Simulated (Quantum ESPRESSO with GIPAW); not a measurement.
# Parts of the ¹⁷O shielding in K₂NHS₂O₆

K₂NHS₂O₆, monoclinic, space group C2/c (No. 15). GIPAW with PBEsol, as programmed for Quantum ESPRESSO, gave the shielding tensors, after the atoms had been relaxed in the given cell. The method adds up four parts: the currents of the core electrons, of the valence electrons as smooth waves, and two corrections for what these waves miss close to the nucleus, one diamagnetic and one paramagnetic.

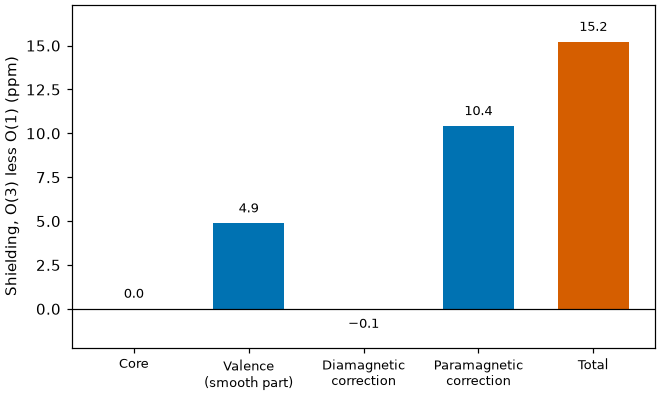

| site | neighbours | core | valence | diamagnetic corr. | paramagnetic corr. | shielding (ppm) |
| --- | --- | --- | --- | --- | --- | --- |
| O(1) | one S and three K at 1.47 to 2.83 Å | 270.5 | 12.9 | 17.4 | −252.6 | 48.1 |
| O(2) | one S and two K at 1.48 to 2.83 Å | 270.5 | 14.5 | 17.4 | −248.2 | 54.1 |
| O(3) | one S and three K at 1.46 to 3.12 Å | 270.5 | 17.7 | 17.3 | −242.2 | 63.3 |

O(3) is shielded by 15.2 ppm more than O(1). Most of this, 10.4 ppm, comes from the paramagnetic correction. The core, though it shields strongly, is taken from the free atom and drops out of the difference. Paramagnetic currents need empty states that the field can mix in, so they answer to bonding far more than diamagnetic ones do.

Unless a measurement is named, the values are calculated.

Measured cost of this study's runs, whether or not they are used above (PBEsol, K2HS2NO6, 24 atoms, k-mesh 2×2×2, cutoff 55 Ry), all on 4 MPI ranks of Arm Neoverse V1, shared host:

| program | run | wall time |
| --- | --- | --- |
| Quantum ESPRESSO's pw.x | SCF | 5.6 min |
| Quantum ESPRESSO's gipaw.x | NMR shieldings | 37 min |

Each time is that of one step. Some steps read the files of earlier runs, which need not all be listed here.

[This study's Quantum ESPRESSO runs used a patched development version (8.0dev).]
